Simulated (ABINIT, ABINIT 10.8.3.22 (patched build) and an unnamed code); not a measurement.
# Diamond (Fd-3m, 2 atoms a cell): one GW calculation in two programs

At matched settings, how closely do two programs agree for Diamond (Fd-3m, 2 atoms a cell)?

Program: ABINIT 10.8.3.22 (patched build) and the unnamed code. Level of theory: LDA and many-body steps on it, plane waves. Results are calculated unless marked as measured.

## (1) Starting point

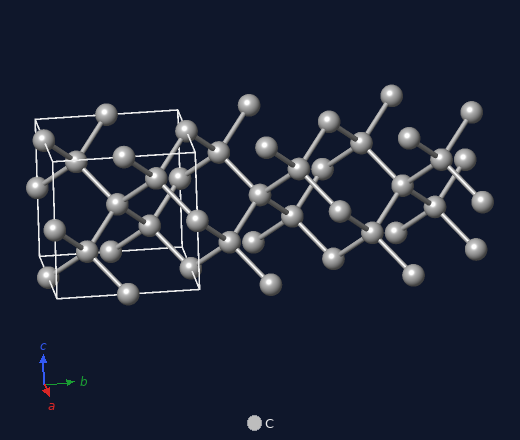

Start, viewed slightly off an axis; carbon light grey. 1×3×1 cells are drawn. This picture shows the conventional cell, with its axes. Some periodic images of atoms are drawn too.

The cell and positions come from the Crystallography Open Database and are kept as given unless a step says otherwise.

## (2) Empty states on the mesh, 6×6×6 mesh, 82 bands

This step: ABINIT 10.8.3.22 (patched build); DFT, LDA, plane waves, norm-conserving pseudopotentials.

The sums over transitions need many empty states on a uniform mesh; this step solves for them.

run.abi reads:

```
acell 3*1.0 Angstrom
rprim 
  -0.000000000000 1.783370000000 1.783370000000
  1.783370000000 -0.000000000000 1.783370000000
  1.783370000000 1.783370000000 0.000000000000
ntypat 1
znucl 6
natom 2
typat 1 1
xred 
  -0.000000000000 0.000000000000 0.000000000000
  0.250000000000 0.250000000000 0.250000000000
pp_dirpath "pseudos"
pseudos "C.upf"
ecut 37
ngkpt 6 6 6
nshiftk 1
shiftk 0 0 0
kptopt 1
chksymbreak 0
iscf -2
irdden 1
istwfk *1
nband 82
nbdbuf 6
tolwfr 1e-09
nstep 60
prtvol 0
indata_prefix "in"
outdata_prefix "out"
tmpdata_prefix "tmp"
```

Launch:

```
abinit run.abi > log
```

Numbers of over 12 decimals in the logs are rounded to 6 here.

What it wrote:

```text
.Version 10.8.3.22 of ABINIT. v10.8.2 released Aug 2026.

 Symmetries : space group Fd -3 m (#227); Bravais cF (face-center cubic)
[... echo of the input left out ...]
== DATASET  1 ==================================================================
-   mpi_nproc: 1, omp_nthreads: -1 (-1 if OMP is not activated)

--- !DatasetInfo
iteration_state: {dtset: 1, }
dimensions: {natom: 2, nkpt: 16, mband: 82, nsppol: 1, nspinor: 1, nspden: 1, mpw: 869, }
cutoff_energies: {ecut:  37.0, pawecutdg:  -1.0, }
[...]
6.57540    6.57540    6.57540    6.74057    7.05613    7.05613    7.05613    7.54408
   7.54408    7.57980    7.57980    7.57980    7.59846    7.59846    7.59846    7.69686
   7.69686    7.69687
 prteigrs : prtvol=0 or 1, do not print more k-points.

== END DATASET(S) ==============================================================
================================================================================

 -outvars: echo values of variables after computation  --------
            nband          82
             nkpt          16
          spgroup         227
 [... the other variables as echoed above ...]

 Calculation completed.
```

Elapsed: 17 s, on 1 MPI rank of Arm Neoverse V2, shared host; peak memory 0.07 GiB.

Numbers from this step:

```yaml
gap: 4.162 eV
k_of_the_valence_top: 0, 0, 0
k_of_the_conduction_bottom: 0.3333, 0.3333, 0
least_direct_gap: 5.561 eV
k_points_computed: 16
lowest_point_of_the_top_converged_band_above_the_valence_top: 175.9665 eV
```

On this mesh the gap is 4.162 eV.

The density comes from a self-consistent run that is not shown.

## (3) Screening, 6×6×6 mesh, 33 bands, screening to 141.5 eV

The RPA dielectric matrix is built and inverted for each q.

This step: RPA screening on LDA, plane waves, norm-conserving pseudopotentials.

Edit run.abi of step 2 so:

```diff
@@ -20,10 +20,11 @@
 chksymbreak 0
-iscf -2
-irdden 1
 istwfk *1
-nband 82
-nbdbuf 6
-tolwfr 1e-09
-nstep 60
-prtvol 0
+occopt 1
+irdwfk 1
+optdriver 3
+nband 33
+ecuteps 5.2
+inclvkb 2
+awtr 1
+symchi 1
 indata_prefix "in"
```

Launch:

```
abinit run.abi > log
```

What it wrote:

```text
.Version 10.8.3.22 of ABINIT. v10.8.2 released Aug 2026.

 Symmetries : space group Fd -3 m (#227); Bravais cF (face-center cubic)
[... echo of the input left out ...]
== DATASET  1 ==================================================================
-   mpi_nproc: 1, omp_nthreads: -1 (-1 if OMP is not activated)

--- !DatasetInfo
iteration_state: {dtset: 1, }
dimensions: {natom: 2, nkpt: 16, mband: 33, nsppol: 1, nspinor: 1, nspden: 1, mpw: 869, }
cutoff_energies: {ecut:  37.0, pawecutdg:  -1.0, }
electrons: {nelect:   8.00000000E+00, charge:   0.00000000E+00, occopt:   1.00000000E+00, tsmear:   1.00000000E-02, }

 SCREENING: Calculation of the susceptibility and dielectric matrices

 Based on a program developped by R.W. Godby, V. Olevano, G. Onida, and L. Reining.
 Incorporated in ABINIT by V. Olevano, G.-M. Rignanese, and M. Torrent.
.Using double precision arithmetic ; gwpc =  8

[... cell and pseudopotentials left out ...]
--------------------------------------------------------------------------------

 ==== K-mesh for the wavefunctions ====
 Number of points in the irreducible wedge :    16
[... list of points left out ...]
 Together with 48 symmetry operations and time-reversal symmetry
 yields   216 points in the full Brillouin Zone.

 ==== Q-mesh for the screening function ====
 Number of points in the irreducible wedge :    16
[... list of points left out ...]
 Together with 48 symmetry operations and time-reversal symmetry
 yields   216 points in the full Brillouin Zone.

 setmesh: FFT mesh size selected  =    20x   20x   20
          total number of points  =         8000

 vcoul_init : cutoff-mode = AUXILIARY_FUNCTION
 q-points for optical limit:   1
     1)      0.000010    0.000020    0.000030

- screening: taking advantage of time-reversal symmetry
- Maximum band index for partially occupied states nbvw = 4
- Remaining bands to be divided among processors   nbcw = 29
- Number of bands treated by each node ~29

 Number of electrons calculated from density =    8.0000; Expected =    8.0000
 average of density, n =  0.104505
 r_s =    1.3170
 omega_plasma =   31.1835 [eV]

 calculating chi0 at frequencies [eV] :
  1    0.000000E+00    0.000000E+00
  2    0.000000E+00    3.118352E+01

--------------------------------------------------------------------------------
  q-point number  1        q = ( 0.000000, 0.000000, 0.000000) [r.l.u.]
--------------------------------------------------------------------------------
[... chi0 elements left out ...]
 For q-point:  0.000010 0.000020 0.000030
  dielectric constant =   5.8468
  dielectric constant without local fields =   6.2233

  Average fulfillment of the sum rule on Im[epsilon] for q-point    1 :     72.03  [%]
[... wings left out ...]
  q-point number  2        q = ( 0.166667, 0.000000, 0.000000) [r.l.u.]
--------------------------------------------------------------------------------
[... chi0 elements left out ...]
  Average fulfillment of the sum rule on Im[epsilon] for q-point    2 :     92.18  [%]

 [... 14 further q-points ...]
```

The job ended after 12 s (1 MPI rank; peak memory 0.13 GiB).

This step gave:

* ε∞ with local fields, on this mesh, along the program's q direction: 5.847
* the same without local fields: 6.223
* plasma frequency: 31.18 eV
* plane waves in the screening matrix: 51

Local fields lower ε∞ by 6 %. On a Γ-centred mesh this coarse the value itself is usually too large, while a short band sum pulls it down.

## (4) ABINIT, norm-conserving, Godby-Needs plasmon pole

The self-energy is evaluated for the states that the input lists, and the levels follow from it, in one-shot runs by the linearised quasiparticle equation.

This step: G0W0 on LDA, plane waves, norm-conserving pseudopotentials.

Edit run.abi of step 3 so:

```diff
@@ -23,8 +23,17 @@
 irdwfk 1
-optdriver 3
+optdriver 4
 nband 33
+gwcalctyp 0
+ecutsigx 37
+symsigma 1
+nkptgw 2
+kptgw 
+  0.0000000000 0.0000000000 0.0000000000
+  0.3333333333 0.3333333333 0.0000000000
+bdgw 
+  2 7
+  3 6
 ecuteps 5.2
-inclvkb 2
-awtr 1
-symchi 1
+irdscr 1
+ppmodel 1
 indata_prefix "in"
```

Launch:

```
abinit run.abi > log
```

What it wrote:

```text
.Version 10.8.3.22 of ABINIT. v10.8.2 released Aug 2026.

 Symmetries : space group Fd -3 m (#227); Bravais cF (face-center cubic)
[... echo of the input left out ...]
== DATASET  1 ==================================================================
-   mpi_nproc: 1, omp_nthreads: -1 (-1 if OMP is not activated)

--- !DatasetInfo
iteration_state: {dtset: 1, }
dimensions: {natom: 2, nkpt: 16, mband: 33, nsppol: 1, nspinor: 1, nspden: 1, mpw: 869, }
cutoff_energies: {ecut:  37.0, pawecutdg:  -1.0, }
electrons: {nelect:   8.00000000E+00, charge:   0.00000000E+00, occopt:   1.00000000E+00, tsmear:   1.00000000E-02, }

 SIGMA: Calculation of the GW corrections

 Based on a program developped by R.W. Godby, V. Olevano, G. Onida, and L. Reining.
 Incorporated in ABINIT by V. Olevano, G.-M. Rignanese, and M. Torrent.
.Using double precision arithmetic ; gwpc =  8

[... cell and pseudopotentials left out ...]
--------------------------------------------------------------------------------

 ==== K-mesh for the wavefunctions ====
 Number of points in the irreducible wedge :    16
[... list of points left out ...]
 Together with 48 symmetry operations and time-reversal symmetry
 yields   216 points in the full Brillouin Zone.

 ==== Q-mesh for screening function ====
 Number of points in the irreducible wedge :    16
[... list of points left out ...]
 Together with 48 symmetry operations and time-reversal symmetry
 yields   216 points in the full Brillouin Zone.

 vcoul_init : cutoff-mode = AUXILIARY_FUNCTION
 q-points for optical limit:   1
     1)      0.000010    0.000020    0.000030
 setmesh: FFT mesh size selected  =    32x   32x   32
          total number of points  =        32768

 Number of electrons calculated from density =    8.0000; Expected =    8.0000
 average of density, n =  0.104505
 r_s =    1.3170
 omega_plasma =   31.1835 [eV]

 === KS Band Gaps ===
  >>>> For spin  1
   Minimum direct gap =   5.5609 [eV], located at k-point      :   0.0000  0.0000  0.0000
   Fundamental gap    =   4.1619 [eV], Top of valence bands at :   0.0000  0.0000  0.0000
                                       Bottom of conduction at :   0.3333  0.3333  0.0000
 SIGMA fundamental parameters:
 PLASMON POLE MODEL  1
 number of plane-waves for SigmaX                  869
 number of plane-waves for SigmaC and W             51
 number of plane-waves for wavefunctions           869
 number of bands                                    33
 number of independent spin polarizations            1
 number of spinorial components                      1
 number of k-points in IBZ                          16
 number of q-points in IBZ                          16
 number of symmetry operations                      48
 number of k-points in BZ                          216
 number of q-points in BZ                          216
 number of frequencies for dSigma/dE                 9
 frequency step for dSigma/dE [eV]                0.25
 number of omega for Sigma on real axis              0
 max omega for Sigma on real axis  [eV]           0.00
 zcut for avoiding poles [eV]                     0.10

 EPSILON^-1 parameters (SCR file):
 dimension of the eps^-1 matrix on file             51
 dimension of the eps^-1 matrix used                51
 number of plane-waves for wavefunctions           869
 number of bands                                    33
 number of q-points in IBZ                          16
 number of frequencies                               2
 number of real frequencies                          1
 number of imag frequencies                          1

 matrix elements of self-energy operator (all in [eV])

 Perturbative Calculation

--- !SelfEnergy_ee
iteration_state: {dtset: 1, }
kpoint     : [   0.000,    0.000,    0.000, ]
spin       : 1
KS_gap     :    5.561
QP_gap     :    7.289
Delta_QP_KS:    1.728
data: !SigmaeeData |
     Band     E0 <VxcDFT>   SigX SigC(E0)      Z dSigC/dE  Sig(E)    E-E0       E
        2  10.035 -16.825 -19.311   1.997   0.832  -0.202 -17.231  -0.407   9.628
        3  10.035 -16.825 -19.311   1.997   0.832  -0.202 -17.231  -0.407   9.628
        4  10.035 -16.825 -19.311   1.997   0.832  -0.202 -17.231  -0.407   9.628
        5  15.596 -15.621  -9.487  -4.549   0.833  -0.200 -14.300   1.321  16.917
        6  15.596 -15.621  -9.487  -4.549   0.833  -0.200 -14.300   1.321  16.917
        7  15.596 -15.621  -9.487  -4.549   0.833  -0.200 -14.300   1.321  16.917

--- !SelfEnergy_ee
iteration_state: {dtset: 1, }
kpoint     : [   0.333,    0.333,    0.000, ]
spin       : 1
KS_gap     :    9.488
QP_gap     :   11.203
Delta_QP_KS:    1.715
data: !SigmaeeData |
     Band     E0 <VxcDFT>   SigX SigC(E0)      Z dSigC/dE  Sig(E)    E-E0       E
        3   4.709 -15.944 -20.324   3.444   0.818  -0.223 -16.709  -0.765   3.944
        4   4.709 -15.944 -20.324   3.444   0.818  -0.223 -16.709  -0.765   3.944
        5  14.197 -14.412  -8.811  -4.472   0.841  -0.188 -13.462   0.950  15.147
        6  17.756 -13.422  -7.015  -5.201   0.842  -0.188 -12.407   1.015  18.771

== END DATASET(S) ==============================================================
================================================================================

 -outvars: echo values of variables after computation  --------
           etotal      0.0000000000E+00
            nband          33
             nkpt          16
          spgroup         227
 [... the other variables as echoed above ...]

 Calculation completed.
```

Run time: 2.7 s. Hardware: 1 MPI rank; peak memory 0.14 GiB.

This step gave:

```
G0W0 gap on the points computed              : 5.519 eV
starting gap on the mesh                     : 4.162 eV
k of the valence top                         : 0, 0, 0
k of the conduction bottom                   : 0.3333, 0.3333, 0
Z at the valence top                         : 0.832
Z at the conduction bottom                   : 0.841
least direct G0W0 gap on the computed points : 7.289 eV
```

The gap on the mesh goes from 4.16 eV to 5.52 eV, a correction of +1.36 eV.

## (5) Screening, 6×6×6 mesh, 33 bands, screening to 141.5 eV

This step: RPA screening on LDA, plane waves, norm-conserving pseudopotentials.

Edit run.abi of step 4 so:

```diff
@@ -23,17 +23,14 @@
 irdwfk 1
-optdriver 4
+optdriver 3
 nband 33
-gwcalctyp 0
-ecutsigx 37
-symsigma 1
-nkptgw 2
-kptgw 
-  0.0000000000 0.0000000000 0.0000000000
-  0.3333333333 0.3333333333 0.0000000000
-bdgw 
-  2 7
-  3 6
 ecuteps 5.2
-irdscr 1
-ppmodel 1
+inclvkb 2
+awtr 1
+symchi 1
+gwcalctyp 2
+nfreqre 16
+freqremax 40 eV
+nfreqim 8
+spmeth 1
+nomegasf 120
 indata_prefix "in"
```

Launch:

```
abinit run.abi > log
```

What it wrote:

```text
.Version 10.8.3.22 of ABINIT. v10.8.2 released Aug 2026.

 Symmetries : space group Fd -3 m (#227); Bravais cF (face-center cubic)
[... echo of the input left out ...]
== DATASET  1 ==================================================================
-   mpi_nproc: 1, omp_nthreads: -1 (-1 if OMP is not activated)

--- !DatasetInfo
iteration_state: {dtset: 1, }
dimensions: {natom: 2, nkpt: 16, mband: 33, nsppol: 1, nspinor: 1, nspden: 1, mpw: 869, }
cutoff_energies: {ecut:  37.0, pawecutdg:  -1.0, }
electrons: {nelect:   8.00000000E+00, charge:   0.00000000E+00, occopt:   1.00000000E+00, tsmear:   1.00000000E-02, }

 SCREENING: Calculation of the susceptibility and dielectric matrices

 Based on a program developped by R.W. Godby, V. Olevano, G. Onida, and L. Reining.
 Incorporated in ABINIT by V. Olevano, G.-M. Rignanese, and M. Torrent.
.Using double precision arithmetic ; gwpc =  8

[... cell and pseudopotentials left out ...]
--------------------------------------------------------------------------------

 ==== K-mesh for the wavefunctions ====
 Number of points in the irreducible wedge :    16
[... list of points left out ...]
 Together with 48 symmetry operations and time-reversal symmetry
 yields   216 points in the full Brillouin Zone.

 ==== Q-mesh for the screening function ====
 Number of points in the irreducible wedge :    16
[... list of points left out ...]
 Together with 48 symmetry operations and time-reversal symmetry
 yields   216 points in the full Brillouin Zone.

 setmesh: FFT mesh size selected  =    20x   20x   20
          total number of points  =         8000

 vcoul_init : cutoff-mode = AUXILIARY_FUNCTION
 q-points for optical limit:   1
     1)      0.000010    0.000020    0.000030

- screening: taking advantage of time-reversal symmetry
- Maximum band index for partially occupied states nbvw = 4
- Remaining bands to be divided among processors   nbcw = 29
- Number of bands treated by each node ~29

 Number of electrons calculated from density =    8.0000; Expected =    8.0000
 average of density, n =  0.104505
 r_s =    1.3170
 omega_plasma =   31.1835 [eV]

 calculating chi0 at frequencies [eV] :
  1    0.000000E+00    0.000000E+00
  2    2.666667E+00    0.000000E+00
  3    5.333333E+00    0.000000E+00
[...]
23    0.000000E+00    7.941899E+01
 24    0.000000E+00    1.118228E+02

--------------------------------------------------------------------------------
  q-point number  1        q = ( 0.000000, 0.000000, 0.000000) [r.l.u.]
--------------------------------------------------------------------------------
[... chi0 elements left out ...]
  [... further frequencies ...]

 No. of calculated frequencies >  15, stop printing
 For q-point:  0.000010 0.000020 0.000030
  dielectric constant =   5.8609
  dielectric constant without local fields =   6.2391

  Average fulfillment of the sum rule on Im[epsilon] for q-point    1 :     72.03  [%]
[... wings left out ...]
  q-point number  2        q = ( 0.166667, 0.000000, 0.000000) [r.l.u.]
--------------------------------------------------------------------------------
[... chi0 elements left out ...]
  [... further frequencies ...]

 No. of calculated frequencies >  15, stop printing
  Average fulfillment of the sum rule on Im[epsilon] for q-point    2 :     92.18  [%]

 [... 14 further q-points ...]
```

Wall time 14 s (1 MPI rank); peak memory 0.14 GiB.

This step gave:

```yaml
eps_infinity_with_local_fields_on_this_mesh_along_the_program_s_q_direction: 5.861
the_same_without_local_fields: 6.239
plasma_frequency: 31.18 eV
plane_waves_in_the_screening_matrix: 51
```

(Part 1 of 2 ends here.)

[Paths, hosts, dates, memory and timing lines, banners, echoed tables and standing remarks are left out of the program output.]

[Logs are printed without paths, hosts, clocks, repeated set-up lines and the standing remarks that a program may print on its own settings, such as how far it seeks lower states.]

[Runs of the session that timed out or met a known fault of the program may be left out.]

[Hosts, paths, dates, database ids (printed as entryN), source tags and the programs' standing remarks are cut or masked in the printed files.]

[G0W0 gaps are taken among the corrected bands and points alone; a level outside them can change the order at an edge.]

[Where the unnamed code stands beside ABINIT at settings called matched, ABINIT's density can come from a denser mesh and the files from another edition; pairs whose starting gaps differed by over 0.03 eV were left out, so agreement reads better than it is.]
